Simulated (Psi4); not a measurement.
# M06-L/def2-SVPD run of C3HN (cyanoacetylene)

What is the vertical singlet–triplet gap of C3HN (cyanoacetylene) at M06-L/def2-SVPD? 

Program for the calculation: Psi4 1.11.

1 further run of the same task is left out (it didn't finish).

**Measured values to compare with.**

NIST CCCBDB quotes, for the gas: dipole moment 3.72 D.

How close the calculation comes is told below.

### 1 The structure to begin with

C3HN has 5 atoms, charge 0, and is taken as a singlet. SMILES: `C#CC#N`. Geometry: relaxed at PBE0-D4/def2-TZVP.

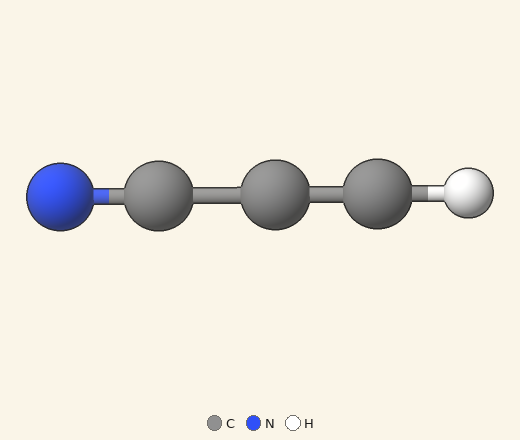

Viewed from a chosen angle; carbon grey, nitrogen blue, hydrogen white.

### 2 The energy at M06-L/def2-SVPD

File c3hn.json:

```json
{
 "schema_name": "qcschema_input",
 "schema_version": 1,
 "molecule": {
  "schema_name": "qcschema_molecule",
  "schema_version": 2,
  "symbols": ["C", "C", "C", "N", "H"],
  "geometry": [-0.26040426, 2.36782683, 0.28119125, -0.00056692, 0.13020213, 0.00396842, 0.29763186, -2.41998328, -0.31180481, 0.55009927, -4.57011366, -0.5775003, -0.49246263, 4.35298413, 0.52591078],
  "molecular_charge": 0,
  "molecular_multiplicity": 1,
  "fix_symmetry": "c1"
 },
 "driver": "energy",
 "model": {
  "method": "m06-l",
  "basis": "def2-SVPD"
 },
 "keywords": {
  "puream": true,
  "e_convergence": 1e-09,
  "d_convergence": 1e-08,
  "scf_type": "pk",
  "dft_radial_points": 99,
  "dft_spherical_points": 590,
  "scf_properties": ["DIPOLE", "LOWDIN_CHARGES", "MAYER_INDICES"]
 }
}
```

Launch:

```sh
psi4 --qcschema c3hn.json -n 1 --memory 1600MB
```

stdout:

```text
Psi4 1.11 release

   => Loading Basis Set <=

    Name: DEF2-SVPD
    Role: ORBITAL
    Keyword: BASIS

         ---------------------------------------------------------
                                   SCF
                              RKS Reference
                        1 Threads,   1525 MiB Core
         ---------------------------------------------------------

  ==> Geometry <==

    Molecular point group: c1
    Full point group: C1

    Geometry (in Bohr), charge = 0, multiplicity = 1:

       Center              X                  Y                   Z               Mass
    ------------   -----------------  -----------------  -----------------  -----------------
         C           -0.410307377295     3.518013287532     0.435599331771    12.000000000000
         C           -0.150470037295     1.280388587532     0.158376501771    12.000000000000
         C            0.147728742705    -1.269796822468    -0.157396728229    12.000000000000
         N            0.400196152705    -3.419927202468    -0.423092218229    14.003074004430
         H           -0.642365747295     5.503170587532     0.680318861771     1.007825032230

  Running in c1 symmetry.

  Rotational constants: A = 2142885.76061  B =      0.15322  C =      0.15322 [cm^-1]
  Rotational constants: A = 64242098938.56859  B =   4593.39163  C =   4593.39133 [MHz]
  Nuclear repulsion =   77.250015157316142

  Charge       = 0
  Multiplicity = 1
  Electrons    = 26
  Nalpha       = 13
  Nbeta        = 13

  ==> Algorithm <==

  SCF Algorithm Type is PK.
  DIIS enabled.
  MOM disabled.
  Fractional occupation disabled.
  Guess Type is SAD.
  Energy threshold   = 1.00e-09
  Density threshold  = 1.00e-08
  Integral threshold = 1.00e-12

  ==> Primary Basis <==

  Basis Set: DEF2-SVPD
    Blend: DEF2-SVPD
    Number of shells: 36
    Number of basis functions: 88
    Number of Cartesian functions: 96
    Spherical Harmonics?: true
    Max angular momentum: 2

  ==> DFT Potential <==

   => LibXC <=

    Version 7.1.2

   => Composite Functional: M06-L <=

    M06-L Meta-GGA XC Functional

    Deriv               =              1
    GGA                 =           TRUE
    Meta                =           TRUE

    Exchange Hybrid     =          FALSE
    MP2 Hybrid          =          FALSE

   => Exchange Functionals <=

    1.0000   XC_MGGA_X_M06_L

   => Correlation Functionals <=

    1.0000   XC_MGGA_C_M06_L

   => LibXC Density Thresholds  <==

    XC_MGGA_C_M06_L:  1.00E-12
    XC_MGGA_X_M06_L:  1.00E-15

   => Molecular Quadrature <=

    Radial Scheme          =       TREUTLER
    Pruning Scheme         =           NONE
    Nuclear Scheme         =       TREUTLER

    Blocking Scheme        =         OCTREE
    BS radius alpha        =              1
    Pruning alpha          =              1
    Radial Points          =             99
    Spherical Points       =            590
    Total Points           =         281040
    Total Blocks           =           2051
    Max Points             =            256
    Max Functions          =             87
    Weights Tolerance      =       1.00E-15

  ==> Integral Setup <==

  Using in-core PK algorithm.
   Calculation information:
      Number of atoms:                   5
      Number of AO shells:              36
      Number of primitives:             62
      Number of atomic orbitals:        96
      Number of basis functions:        88

      Integral cutoff                 1.00e-12
      Number of threads:                 1

  Performing in-core PK
  Using 15338972 doubles for integral storage.
  We computed 212976 shell quartets total.
  Whereas there are 222111 unique shell quartets.

  ==> DiskJK: Disk-Based J/K Matrices <==

    J tasked:                  Yes
    K tasked:                   No
    wK tasked:                  No
    Memory [MiB]:              457
    Schwarz Cutoff:          1E-12

  Cached 33.3% of DFT collocation blocks in 0.518 [GiB].

  Minimum eigenvalue in the overlap matrix is 2.5289246726E-05.
  Reciprocal condition number of the overlap matrix is 3.6072437444E-06.
    Using symmetric orthogonalization.

  ==> Pre-Iterations <==

  SCF Guess: Superposition of Atomic Densities via on-the-fly atomic UHF (no occupation information).

   -------------------------
    Irrep   Nso     Nmo
   -------------------------
     A         88      88
   -------------------------
    Total      88      88
   -------------------------

  ==> Iterations <==

                        Total Energy        Delta E     RMS |[F,P]|

   @RKS iter SAD:  -168.81004044664328   -1.68810e+02   0.00000e+00
   @RKS iter   1:  -169.23690500391908   -4.26865e-01   6.64428e-03 ADIIS/DIIS
   @RKS iter   2:  -169.20259547347308    3.43095e-02   7.53420e-03 ADIIS/DIIS
   @RKS iter   3:  -169.32728445391794   -1.24689e-01   4.95256e-03 ADIIS/DIIS
   @RKS iter   4:  -169.42780300473797   -1.00519e-01   6.65967e-04 ADIIS/DIIS
   @RKS iter   5:  -169.42934074612862   -1.53774e-03   3.18581e-04 ADIIS/DIIS
   @RKS iter   6:  -169.42956529383272   -2.24548e-04   2.48587e-04 ADIIS/DIIS
   @RKS iter   7:  -169.42981005892926   -2.44765e-04   4.56510e-05 DIIS
   @RKS iter   8:  -169.42981903566371   -8.97673e-06   8.81286e-06 DIIS
   @RKS iter   9:  -169.42981949556415   -4.59900e-07   6.60218e-07 DIIS
   @RKS iter  10:  -169.42981949813694   -2.57279e-09   7.18338e-08 DIIS
   @RKS iter  11:  -169.42981949816135   -2.44142e-11   2.63782e-08 DIIS
   @RKS iter  12:  -169.42981949816473   -3.38218e-12   4.27190e-09 DIIS
  Energy and wave function converged.

  ==> Post-Iterations <==

   Electrons on quadrature grid:
      Ntotal   =   26.0000000159 ; deviation = 1.591e-08

    Orbital Energies [Eh]
    ---------------------

    Doubly Occupied:

       1A    -14.213467     2A    -10.135533     3A    -10.128849
       4A    -10.125111     5A     -0.885591     6A     -0.770310
       7A     -0.648449     8A     -0.521296     9A     -0.381971
      10A     -0.381971    11A     -0.351601    12A     -0.298195
      13A     -0.298195

    Virtual:

      14A     -0.087436    15A     -0.087436    16A      0.023618
      17A      0.038511    18A      0.088619    19A      0.097681
      20A      0.097682    21A      0.142167    22A      0.204693
      23A      0.204693    24A      0.207681    25A      0.207681
      26A      0.222665    27A      0.250921    28A      0.250923
      29A      0.252101    30A      0.281597    31A      0.299313
      32A      0.299313    33A      0.322404    34A      0.324732
      35A      0.324735    36A      0.355146    37A      0.437653
      38A      0.437653    39A      0.437716    40A      0.437716
      41A      0.461084    42A      0.553319    43A      0.597541
      44A      0.597542    45A      0.627683    46A      0.627683
      47A      0.641800    48A      0.667350    49A      0.667351
      50A      0.768755    51A      0.904109    52A      0.904110
      53A      0.915319    54A      1.013108    55A      1.013108
      56A      1.031488    57A      1.053444    58A      1.105529
      59A      1.120359    60A      1.198836    61A      1.255347
      62A      1.255348    63A      1.417621    64A      1.417628
      65A      1.428668    66A      1.573122    67A      1.601884
      68A      1.601887    69A      1.621203    70A      1.621208
      71A      1.648411    72A      1.756437    73A      1.756440
      74A      2.006814    75A      2.006815    76A      2.010771
      77A      2.010774    78A      2.252401    79A      2.453058
      80A      2.453063    81A      2.652315    82A      2.652319
      83A      2.697253    84A      3.206361    85A      3.247509
      86A      3.247513    87A      3.592912    88A      4.125416

    Final Occupation by Irrep:
              A
    DOCC [    13 ]
    NA   [    13 ]
    NB   [    13 ]

  @RKS Final Energy:  -169.42981949816473

   => Energetics <=

    Nuclear Repulsion Energy =             77.2500151573161418
    One-Electron Energy =                -379.7889951753851960
    Two-Electron Energy =                 156.4677184532319529
    DFT Exchange-Correlation Energy =     -23.3585579333275923
    Empirical Dispersion Energy =           0.0000000000000000
    VV10 Nonlocal Energy =                  0.0000000000000000
    Total Energy =                       -169.4298194981647327

Computation Completed

Properties will be evaluated at   0.000000,   0.000000,   0.000000 [a0]

Properties computed using the SCF density matrix

 Multipole Moments:

 ------------------------------------------------------------------------------------
     Multipole            Electronic (a.u.)      Nuclear  (a.u.)        Total (a.u.)
 ------------------------------------------------------------------------------------

 L = 1.  Multiply by 2.5417464519 to convert [e a0] to [Debye]
 Dipole X            :          0.1432011           -0.3192847           -0.1760836
 Dipole Y            :         -1.2310671            2.7353105            1.5042434
 Dipole Z            :         -0.1522573            0.3381480            0.1858907
 Magnitude           :                                                    1.5258797

 ------------------------------------------------------------------------------------
  Lowdin Charges: (a.u.)
   Center  Symbol    Alpha    Beta     Spin     Total
       1     C     2.89521  2.89521  0.00000  0.20957
       2     C     3.04338  3.04338  0.00000 -0.08677
       3     C     3.06505  3.06505  0.00000 -0.13009
       4     N     3.47103  3.47103  0.00000  0.05794
       5     H     0.52533  0.52533  0.00000 -0.05065

  Total alpha = 13.00000, Total beta = 13.00000, Total charge = -0.00000

  Mayer Bond Indices:

  Irrep: 1 Size: 5 x 5

                 1                   2                   3                   4                   5

    1     0.00000000000000    -2.45920779318300    -0.36383196302562     0.06087302616281     0.78174704434105
    2    -2.45920779318300     0.00000000000000     0.99759695465759     0.44657636826677    -0.04164769783835
    3    -0.36383196302562     0.99759695465759     0.00000000000000     2.63394845597453     0.05897081978960
    4     0.06087302616281     0.44657636826677     2.63394845597453     0.00000000000000     0.01288493284842
    5     0.78174704434105    -0.04164769783835     0.05897081978960     0.01288493284842     0.00000000000000

  Atomic Valences:

 #  #
 Irrep: 1
      1:   -1.980419685704772
      2:   -1.056682168096985
      3:    3.326684267396103
      4:    3.154282783252537
      5:    0.811955099140727

	total time  =         18 seconds =       0.30 minutes

    Psi4 run time: 0:00:18.58
```

The result, in JSON:

```text
{
 "driver": "energy",
 "model": {
  "method": "m06-l",
  "basis": "def2-SVPD"
 },
 "success": true,
 "return_result": -169.42981949816473,
 "properties": {
  "calcinfo_nbasis": 88,
  "calcinfo_nmo": 88,
  "calcinfo_nalpha": 13,
  "calcinfo_nbeta": 13,
  "calcinfo_natom": 5,
  "nuclear_repulsion_energy": 77.25001515731614,
  "return_energy": -169.42981949816473,
  "scf_one_electron_energy": -379.7889951753852,
  "scf_two_electron_energy": 156.46771845323195,
  "scf_xc_energy": -23.358557933327592,
  "scf_dipole_moment": [-0.1760836169024581, 1.5042433511081885, 0.1858906608680586],
  "scf_total_energy": -169.42981949816473,
  "scf_iterations": 12
 }
}
```

Wall time 20 s (1 thread of Intel Xeon 6975P-C (Granite Rapids), shared host); peak memory 0.86 GiB.

(Continued in part 2 of 2.)
